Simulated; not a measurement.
# K₅Te₃: crystal structure

K₅Te₃ (space group I4/m, No. 87), with a = 13.597 Å and c = 6.335 Å. This is the relaxed structure, by PBEsol.

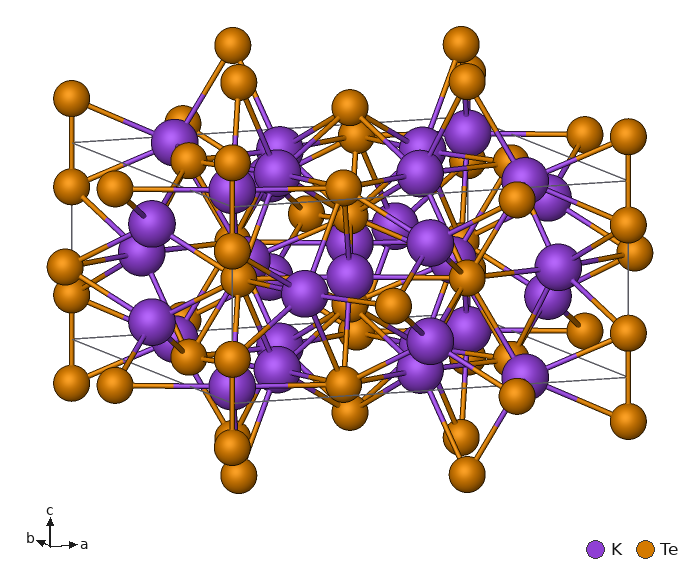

Thin lines mark the conventional cell. Atoms beyond the cell are drawn where they complete the neighbours of those inside.

Of the 20 K atoms in the cell, 4 have four Te neighbours, 3.39 Å away. The other 16 have six Te neighbours, 3.57–3.73 Å away. The bonds link all atoms into one three-dimensional net.

The conventional cell holds 4 formula units in 1171.1 Å³, which makes a density of 3.28 g/cm³. Whether K₅Te₃ takes this structure at room conditions isn't tested here.

Measured cost: 8.8 min on 4 threads of Arm Neoverse N1, shared host (cell relaxation, PBEsol, K5Te3, 16 atoms, k-mesh 7×7×7, cutoff 420 eV).
